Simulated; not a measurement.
# CH₃BN₂: a spread of methods and bases

How do the results and run time of CH₃BN₂ respond when the settings are drawn wide?

Program: an electronic-structure code, Gaussian basis. Level of theory: the settings change from run to run. These are calculated values, not measurements.

### Step 1. The molecule

The structure was relaxed beforehand with PBE0-D4 in a triple-zeta def2 set.

SMILES `N=C1BN1`, 7 atoms, charge 0, spin multiplicity 1.

Atoms are counted from 1 here; the program's logs count them from 0.

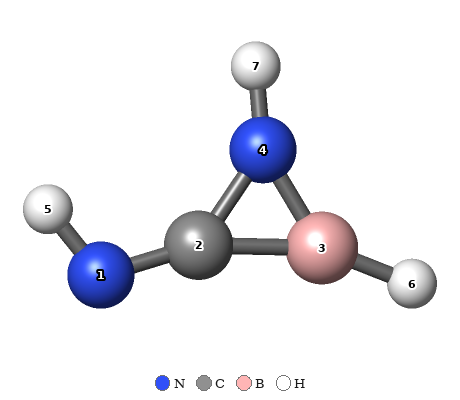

The structure; nitrogen blue, carbon grey, boron pink, hydrogen white; atoms are numbered from 1 in the order of the file.

As a file:

```mol
CH3BN2
  3D, bonds by distance, orders not assigned

  7  7  0  0  0  0  0  0  0  0999 V2000
   -1.3879    0.6209   -0.8624 N   0  0
   -0.4939    0.2178   -0.0781 C   0  0
    0.2654   -0.1231    1.1837 B   0  0
    0.7868   -0.3624   -0.0732 N   0  0
   -1.1249    0.4994   -1.8405 H   0  0
    0.5147   -0.2331    2.3343 H   0  0
    1.5010   -0.6875   -0.7094 H   0  0
  1  2  8  0
  2  3  8  0
  3  4  8  0
  1  5  8  0
  3  6  8  0
  4  7  8  0
  2  4  8  0
M  END
```

### Step 2. B3LYP5/def2-SVP

The input, in.yaml:

```yaml
crystal:
  periodic: [false, false, false]
  atoms:
    - {symbol: N, position_ang: [-1.387861, 0.620894, -0.862429]}
    - {symbol: C, position_ang: [-0.493852, 0.217800, -0.078094]}
    - {symbol: B, position_ang: [0.265405, -0.123056, 1.183656]}
    - {symbol: N, position_ang: [0.786753, -0.362373, -0.073199]}
    - {symbol: H, position_ang: [-1.124937, 0.499373, -1.840542]}
    - {symbol: H, position_ang: [0.514687, -0.233134, 2.334328]}
    - {symbol: H, position_ang: [1.501005, -0.687506, -0.709419]}
basis:
  gaussian: {orbitals: def2-SVP}
hamiltonian: {xc: {name: B3LYP5}}
output: {forces: true}
```

The run is started by

```
> dft run in.yaml --threads 2 --pin off --events-out ev --progress --plain --max-ram 4352MiB
```

Log:

```text
Functional definition: B3LYP5
  name "B3LYP5"
  cite "Stephens, Devlin, Chabalowski & Frisch, J. Phys. Chem. 98, 11623 (1994) doi:10.1021/j100096a001"
  cite "Becke, Phys. Rev. A 38, 3098 (1988) doi:10.1103/PhysRevA.38.3098"
  cite "Lee, Yang & Parr, Phys. Rev. B 37, 785 (1988) doi:10.1103/PhysRevB.37.785"
  cite "Vosko, Wilk & Nusair, Can. J. Phys. 58, 1200 (1980) doi:10.1139/p80-159"
  parameter a0 = 0.2
  parameter ax = 0.72
  parameter ac = 0.81
  exchange = (1 - a0 - ax)*slater_x + ax*b88_x + a0*exact_x
  correlation = (1 - ac)*vwn5_c + ac*lyp_c
731 factors; integrals over basis functions are off by at most 1.2e-3 eV
mean field evaluation 1: about -4728.0017 eV, gradient 5.4e1 eV
mean field evaluation 2: about -4722.7035 eV, gradient 7.2e1 eV
mean field evaluation 4: about -4734.3677 eV, gradient 4.1e0 eV
mean field evaluation 8: about -4734.4013 eV, gradient 1.1e-1 eV
mean field -4734.40129723 eV, -173.9860385809 hartree, gradient 9.5e-6 eV, S^2 0.000000; 0 other end points of the search recorded, 0 dependent functions left out
the calculation of the forces begins
reference -4734.40150960 eV, -173.9860463851 hartree; 14, 14 occupied and 57, 57 virtual orbitals, 731 factors
Total energy: -4734.40150960 eV, -173.9860463851 hartree
Atom 0 at    -1.387861     0.620894    -0.862429 Å, force    -0.492768     0.223177    -0.049504 eV/Å
Atom 1 at    -0.493852     0.217800    -0.078094 Å, force    -0.163156     0.074052     0.071566 eV/Å
Atom 2 at     0.265405    -0.123056     1.183656 Å, force     0.025462    -0.010906     0.270454 eV/Å
Atom 3 at     0.786753    -0.362373    -0.073199 Å, force     0.209866    -0.094995     0.003362 eV/Å
Atom 4 at    -1.124937     0.499373    -1.840542 Å, force     0.084319    -0.039022    -0.319626 eV/Å
Atom 5 at     0.514687    -0.233134     2.334328 Å, force     0.059688    -0.026377     0.266215 eV/Å
Atom 6 at     1.501005    -0.687506    -0.709419 Å, force     0.276588    -0.125929    -0.242467 eV/Å
Dipole moment:     0.671655    -0.304667    -0.156916 e Å
```

Wall time 1.3 s (2 threads of Intel Xeon Platinum 8259CL at 2.50GHz, shared host).

Largest force 0.543 eV/Å, dipole 3.62 D.

### Step 3. CCSD(T)/cc-pVDZ

Options: a grid of angular degree 47.

Changes to in.yaml since step 2:

```diff
@@ -11,4 +11,4 @@
 basis:
-  gaussian: {orbitals: def2-SVP}
-hamiltonian: {xc: {name: B3LYP5}}
-output: {forces: true}
+  gaussian: {orbitals: cc-pVDZ, final_grid: {core_spheres: 20, valence_spheres: 16, degree: 47}}
+hamiltonian: {xc: {name: HF}}
+correlation: {method: ccsd_t}
```

The command is unchanged.

Log:

```text
Functional definition: HF
  name "HF"
  cite "Fock, Z. Phys. 61, 126 (1930) doi:10.1007/BF01340294"
  parent pbe
  exchange = exact_x
  correlation = 0
666 factors; integrals over basis functions are off by at most 1.4e-3 eV
mean field evaluation 1: about -4709.0744 eV, gradient 3.2e1 eV
mean field evaluation 2: about -4709.0765 eV, gradient 3.2e1 eV
mean field evaluation 4: about -4711.7714 eV, gradient 3.6e0 eV
mean field evaluation 8: about -4711.8246 eV, gradient 2.3e-1 eV
mean field evaluation 16: about -4711.8149 eV, gradient 1.4e0 eV
mean field -4711.82497022 eV, -173.1563738659 hartree, gradient 1.2e-6 eV, S^2 0.000000; 0 other end points of the search recorded, 0 dependent functions left out
4 core orbitals not correlated: weight in the atoms' cores, before any rotation towards them, 1.000 or more for the frozen orbitals, at most 0.000 for the correlated occupied ones
reference -4711.82497022 eV, -173.1563738659 hartree; 10, 10 occupied and 57, 57 virtual orbitals, 666 factors
second order -14.46203668 eV of doubles, -0.00000000 eV of singles
cycle   1  -14.61617992 eV  change   -1.5e-1 eV  update   1.0e-1
cycle   2  -15.04507455 eV  change   -4.3e-1 eV  update   3.1e-2
cycle   3  -15.16040955 eV  change   -1.2e-1 eV  update   1.7e-2
cycle   4  -15.15252413 eV  change    7.9e-3 eV  update   4.3e-3
cycle   5  -15.15196232 eV  change    5.6e-4 eV  update   1.7e-3
cycle   6  -15.15238636 eV  change   -4.2e-4 eV  update   5.5e-4
cycle   7  -15.15201532 eV  change    3.7e-4 eV  update   1.9e-4
cycle   8  -15.15195009 eV  change    6.5e-5 eV  update   6.3e-5
cycle   9  -15.15196608 eV  change   -1.6e-5 eV  update   2.8e-5
cycle  10  -15.15195464 eV  change    1.1e-5 eV  update   1.0e-5
perturbative correction -0.58378873 eV, -0.0214538403 hartree
Total energy: -4727.56071359 eV, -173.7346517689 hartree
```

Wall time 1.9 s (2 threads of Intel Xeon Platinum 8259CL at 2.50GHz, shared host).

T1 0.016.

### Step 4. r2SCAN0/STO-3G

Set apart from the defaults: coordinates scaled by 1.05.

The input, in.yaml:

```yaml
crystal:
  periodic: [false, false, false]
  atoms:
    - {symbol: N, position_ang: [-1.457254, 0.651939, -0.905551]}
    - {symbol: C, position_ang: [-0.518545, 0.228690, -0.081999]}
    - {symbol: B, position_ang: [0.278676, -0.129209, 1.242838]}
    - {symbol: N, position_ang: [0.826090, -0.380492, -0.076859]}
    - {symbol: H, position_ang: [-1.181184, 0.524342, -1.932569]}
    - {symbol: H, position_ang: [0.540422, -0.244790, 2.451044]}
    - {symbol: H, position_ang: [1.576055, -0.721881, -0.744890]}
basis:
  gaussian: {orbitals: STO-3G}
hamiltonian: {xc: {name: r2SCAN0}}
output: {forces: true}
```

Same command.

Log:

```text
Functional definition: r2SCAN0
  name "r2SCAN0"
  cite "Bursch, Neugebauer, Ehlert & Grimme, J. Chem. Phys. 156, 134105 (2022) doi:10.1063/5.0086040"
  cite "Furness, Kaplan, Ning, Perdew & Sun, J. Phys. Chem. Lett. 11, 8208 (2020) doi:10.1021/acs.jpclett.0c02405"
  cite "Furness, Kaplan, Ning, Perdew & Sun, J. Phys. Chem. Lett. 11, 9248 (2020) doi:10.1021/acs.jpclett.0c03077"
  parent r2scan
  parameter a = 0.25
  parameter k0 = 0.174
  parameter k1 = 0.065
  parameter a1 = 4.9479
  exchange = (1 - a)*r2scan_x(k0 = k0, k1 = k1, a1 = a1) + a*exact_x
  correlation = r2scan_c
313 factors; integrals over basis functions are off by at most 7.5e-5 eV
mean field evaluation 1: about -4674.2654 eV, gradient 2.5e1 eV
mean field evaluation 2: about -4669.0609 eV, gradient 5.2e1 eV
mean field evaluation 4: about -4676.3599 eV, gradient 2.8e0 eV
mean field evaluation 8: about -4676.3089 eV, gradient 3.9e-2 eV
mean field -4676.30889336 eV, -171.8511821151 hartree, gradient 7.6e-5 eV, S^2 0.000000; 0 other end points of the search recorded, 0 dependent functions left out
the calculation of the forces begins
reference -4676.30889733 eV, -171.8511822610 hartree; 14, 14 occupied and 9, 9 virtual orbitals, 313 factors
Total energy: -4676.30889733 eV, -171.8511822610 hartree
Atom 0 at    -1.457254     0.651939    -0.905551 Å, force     0.951761    -0.427309     1.557598 eV/Å
Atom 1 at    -0.518545     0.228690    -0.081999 Å, force     0.357101    -0.162763    -0.395905 eV/Å
Atom 2 at     0.278676    -0.129209     1.242838 Å, force     0.792954    -0.365122    -2.359810 eV/Å
Atom 3 at     0.826090    -0.380492    -0.076859 Å, force    -1.411030     0.644842     2.208732 eV/Å
Atom 4 at    -1.181184     0.524342    -1.932569 Å, force     0.474067    -0.213571     0.503455 eV/Å
Atom 5 at     0.540422    -0.244790     2.451044 Å, force    -0.549970     0.243705    -2.196841 eV/Å
Atom 6 at     1.576055    -0.721881    -0.744890 Å, force    -0.614883     0.280219     0.682771 eV/Å
Dipole moment:     0.625283    -0.283602    -0.134861 e Å
```

It took 1.4 s on 2 threads of Intel Xeon Platinum 8259CL at 2.50GHz, shared host.

Largest force 2.699 eV/Å, dipole 3.36 D.

### Step 5. wB97M-V/6-31G

This run has relativity set to scalar.

The input, in.yaml:

```yaml
crystal:
  periodic: [false, false, false]
  atoms:
    - {symbol: N, position_ang: [-1.387861, 0.620894, -0.862429]}
    - {symbol: C, position_ang: [-0.493852, 0.217800, -0.078094]}
    - {symbol: B, position_ang: [0.265405, -0.123056, 1.183656]}
    - {symbol: N, position_ang: [0.786753, -0.362373, -0.073199]}
    - {symbol: H, position_ang: [-1.124937, 0.499373, -1.840542]}
    - {symbol: H, position_ang: [0.514687, -0.233134, 2.334328]}
    - {symbol: H, position_ang: [1.501005, -0.687506, -0.709419]}
basis:
  gaussian: {orbitals: 6-31G}
hamiltonian: {xc: {name: wB97M-V}, pseudopotentials: {relativity: scalar}}
output: {forces: true}
```

The command is unchanged.

Log:

```text
Functional definition: wB97M-V
  name "wB97M-V"
  cite "Mardirossian & Head-Gordon, J. Chem. Phys. 144, 214110 (2016) doi:10.1063/1.4952647"
  cite "Becke, J. Chem. Phys. 107, 8554 (1997) doi:10.1063/1.475007"
  cite "Vydrov & Van Voorhis, J. Chem. Phys. 133, 244103 (2010) doi:10.1063/1.3521275"
  # Of w^i u^j: cxij and so on, Table III.
  parameter omega = 0.3/bohr
  parameter cx = 0.15
  parameter cx01 = 1.007
  parameter cx10 = 0.259
  parameter css00 = 0.443
  parameter css04 = -1.437
  parameter css10 = -4.535
  parameter css20 = -3.390
  parameter css43 = 4.278
  parameter cos00 = 1.000
  parameter cos10 = 1.358
  parameter cos20 = 2.924
  parameter cos21 = -8.812
  parameter cos60 = -1.390
  parameter cos61 = 9.142
  parameter b = 6.0
  parameter c = 0.01
  gx(w, u) = 1 - cx + cx01*u + cx10*w
  gss(w, u) = css00 + css04*u^4 + css10*w + css20*w^2 + css43*w^4*u^3
  gos(w, u) = cos00 + cos10*w + (cos20 + cos21*u)*w^2 + (cos60 + cos61*u)*w^6
  exchange = spin_sum(e_x_unif_sr(omega)*gx(b97_w, b97_u_x)) + cx*exact_x_sr(omega) + exact_x_lr(omega)
  correlation = spin_sum(e_c_pw_mod_same_spin*gss(b97_w, b97_u_same))
      + integral(e_c_pw_mod_opposite_spin*gos(b97_w_opposite, b97_u_opposite)) + vv10(b, c)
613 factors; integrals over basis functions are off by at most 2.3e-4 eV
194 factors; integrals over basis functions are off by at most 4.7e-6 eV
mean field evaluation 1: about -4734.8260 eV, gradient 4.3e1 eV
mean field evaluation 2: about -4735.4909 eV, gradient 4.1e1 eV
mean field evaluation 4: about -4738.9437 eV, gradient 2.4e0 eV
mean field evaluation 8: about -4738.9458 eV, gradient 6.6e-2 eV
mean field -4738.94582747 eV, -174.1530469866 hartree, gradient 1.3e-5 eV, S^2 0.000000; 0 other end points of the search recorded, 0 dependent functions left out
the calculation of the forces begins
reference -4738.94585252 eV, -174.1530479072 hartree; 14, 14 occupied and 28, 28 virtual orbitals, 613 factors
Total energy: -4738.94585252 eV, -174.1530479072 hartree
Relativity: scalar
Atom 0 at    -1.387861     0.620894    -0.862429 Å, force    -0.688400     0.310627    -0.530330 eV/Å
Atom 1 at    -0.493852     0.217800    -0.078094 Å, force    -0.537390     0.244831     0.572207 eV/Å
Atom 2 at     0.265405    -0.123056     1.183656 Å, force     0.130407    -0.055636     1.407581 eV/Å
Atom 3 at     0.786753    -0.362373    -0.073199 Å, force     1.318348    -0.599333    -0.874034 eV/Å
Atom 4 at    -1.124937     0.499373    -1.840542 Å, force    -0.162769     0.072401    -0.528121 eV/Å
Atom 5 at     0.514687    -0.233134     2.334328 Å, force    -0.065245     0.029122    -0.177176 eV/Å
Atom 6 at     1.501005    -0.687506    -0.709419 Å, force     0.005049    -0.002013     0.129872 eV/Å
Dipole moment:     0.716380    -0.324933    -0.160184 e Å
```

It took 3.3 s on 2 threads of Intel Xeon Platinum 8259CL at 2.50GHz, shared host.

Largest force 1.692 eV/Å, dipole 3.86 D.

### Step 6. HF/6-31G*

Set apart from the defaults: charge +1, multiplicity 2, relativity set to none.

Changes to in.yaml since step 5:

```diff
@@ -11,4 +11,6 @@
 basis:
-  gaussian: {orbitals: 6-31G}
-hamiltonian: {xc: {name: wB97M-V}, pseudopotentials: {relativity: scalar}}
+  gaussian: {orbitals: "6-31G*"}
+total_charge: 1
+magnetization: {spin_polarized: true, initial_magnetization: 1}
+hamiltonian: {xc: {name: HF}, pseudopotentials: {relativity: none}}
 output: {forces: true}
```

Same command.

Log:

```text
Functional definition: HF
  name "HF"
  cite "Fock, Z. Phys. 61, 126 (1930) doi:10.1007/BF01340294"
  parent pbe
  exchange = exact_x
  correlation = 0
654 factors; integrals over basis functions are off by at most 9.5e-4 eV
mean field evaluation 1: about -4697.3506 eV, gradient 3.0e1 eV
mean field evaluation 2: about -4697.4159 eV, gradient 3.0e1 eV
mean field evaluation 4: about -4702.0087 eV, gradient 4.1e0 eV
mean field evaluation 8: about -4702.8792 eV, gradient 1.2e0 eV
mean field evaluation 16: about -4702.9710 eV, gradient 2.0e-5 eV
mean field evaluation 32: about -4702.9318 eV, gradient 1.8e-1 eV
mean field evaluation 64: about -4702.9341 eV, gradient 9.1e-2 eV
mean field evaluation 96: about -4702.9242 eV, gradient 2.3e-1 eV
mean field evaluation 128: about -4702.9079 eV, gradient 1.4e-1 eV
mean field evaluation 160: about -4702.9710 eV, gradient 2.4e-5 eV
mean field -4702.97100255 eV, -172.8309965554 hartree, gradient 8.1e-6 eV, S^2 0.790906; 4 other end points of the search recorded, 0 dependent functions left out
the calculation of the forces begins
reference -4702.97100255 eV, -172.8309965554 hartree; 14, 13 occupied and 52, 53 virtual orbitals, 654 factors
Total energy: -4702.97100255 eV, -172.8309965554 hartree
Atom 0 at    -1.387861     0.620894    -0.862429 Å, force     3.819669    -1.734759    -1.557016 eV/Å
Atom 1 at    -0.493852     0.217800    -0.078094 Å, force     0.849901    -0.381024     1.545652 eV/Å
Atom 2 at     0.265405    -0.123056     1.183656 Å, force     1.092770    -0.493056     0.796797 eV/Å
Atom 3 at     0.786753    -0.362373    -0.073199 Å, force    -2.620884     1.187855     0.187715 eV/Å
Atom 4 at    -1.124937     0.499373    -1.840542 Å, force    -2.336285     1.057610    -0.454633 eV/Å
Atom 5 at     0.514687    -0.233134     2.334328 Å, force    -0.375898     0.169396    -0.366963 eV/Å
Atom 6 at     1.501005    -0.687506    -0.709419 Å, force    -0.429272     0.193979    -0.151552 eV/Å
Dipole moment:     0.189479    -0.086615    -0.327395 e Å
```

Wall time 3.4 s (2 threads of Intel Xeon Platinum 8259CL at 2.50GHz, shared host).

Largest force 4.475 eV/Å, ⟨S²⟩ 0.791.

[end of part 1 of 2]
